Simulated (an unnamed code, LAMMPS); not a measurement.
**What do other settings change for K+ BF4- in propylene carbonate and diethyl carbonate at 330 K (197 atoms)?**

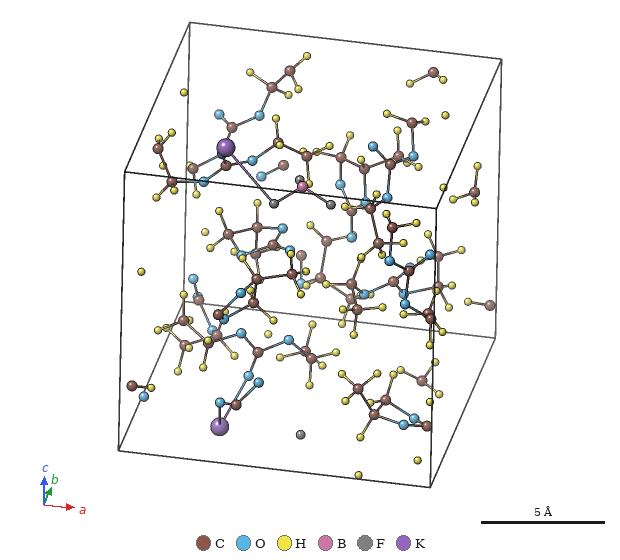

The cell (carbon brown, oxygen blue, hydrogen yellow, boron pink, fluorine grey, potassium purple). Bonds to atoms that aren't drawn are left out. Some periodic images of atoms are drawn too.

Density of this cell: 1.10 g/cm³. The cell holds 197 atoms: 55 C, 36 O, 100 H, 1 B, 4 F and 1 K. Its edges and angles: a = 13.039 Å, b = 13.039 Å, c = 13.039 Å, α = 90.0°, β = 90.0°, γ = 90.0°. 5 propylene carbonate, 7 diethyl carbonate, 1 K+, 1 BF4- placed at random, at 1.1 g/cm³; overlaps pushed apart, then 10 ps at 550 K with stiff harmonic cages for PF6 and BF4 with UFF radii; Joung-Cheatham ions (J. Phys. Chem. B 112, 9020 (2008)); MMFF94 bonds, angles, torsions, charges and radii (Halgren, J. Comput. Chem. 17, 490 (1996)) in harmonic and 12-6 forms; charges of ions scaled by 0.8. Snapshot after 30 ps at 330 K and fixed volume.

Geometry: as built.

Reference run: Kohn-Sham DFT, PBE+D3(BJ), PAW (set soft_2), plane waves (unnamed code), cutoff 420 eV, Γ point, fixed occupations.

```
r.m.s. force component                           : 0.9358 eV/Å
pressure                                         : 2.208 GPa
gap (highest filled to lowest empty level) : 5.223 eV
SCF cycles                                       : 11
time                                             : 27 s on 8 threads of Intel Xeon Platinum 8259CL at 2.50GHz (Skylake/Cascade Lake), shared host
```

Variants, in no order:
A. functional r2SCAN+D3(BJ) (500 eV)
B. cutoff 350 eV
C. functional RPBE+D3(BJ)
D. k-mesh 2×2×2
E. support functions low

Q: Order the variants from the smallest to the largest r.m.s. change of the forces.

D, E, B, C, A.

| variant | Δ force, r.m.s. (meV/Å) | share of r.m.s. force (%) |
| --- | --- | --- |
| D. k-mesh 2×2×2 | 0.303 | 0.0324 |
| E. support functions low | 6.06 | 0.647 |
| B. cutoff 350 eV | 26.9 | 2.87 |
| C. functional RPBE+D3(BJ) | 91.4 | 9.77 |
| A. functional r2SCAN+D3(BJ) (500 eV) | 186 | 19.9 |

[Logs are printed without paths, hosts, clocks, repeated set-up lines and the standing remarks that a program may print on its own settings, such as how far it seeks lower states.]

[Hosts, paths, dates, database ids (printed as entryN), source tags and the programs' standing remarks are cut or masked in the printed files.]

[The MMFF94 radii named for the starting cell were scaled by 0.96; in molecules described by MMFF94, hydrogen bound to N, O or S took a small fixed 12-6 site in their place.]
